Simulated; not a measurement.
# Relaxation around As on the O site in BaO

As on the O site in BaO, a crystal with space group Fm3̄m: charge state +1, in a supercell of 54 atoms whose total spin moment was set to 2 μB. The atoms were relaxed with r²SCAN.

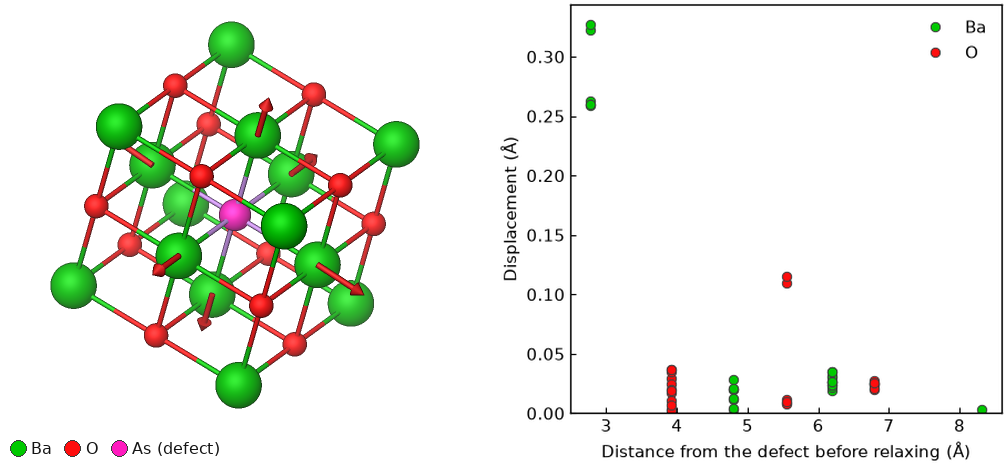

Left: the surroundings of the defect before relaxing, with arrows 5 times as long as the displacements. Right: how far each other atom moves.

The nearest neighbours of the As atom are six Ba. Their distance from it grows from 2.77 to 3.05 Å on average. They don't all do so alike: afterwards they lie between 3.03 and 3.10 Å away. The largest displacement of another atom is 0.33 Å; beyond 5.9 Å, half the shortest distance between a defect and its periodic image, no atom moves by more than 0.04 Å.

The run (relaxation of atoms, r2SCAN, spin-polarised, Ba27AsO26, 54 atoms, charge +1, k-mesh 1×1×1, cutoff 500 eV) took 18 min on 4 threads of Arm Neoverse V1, shared host.
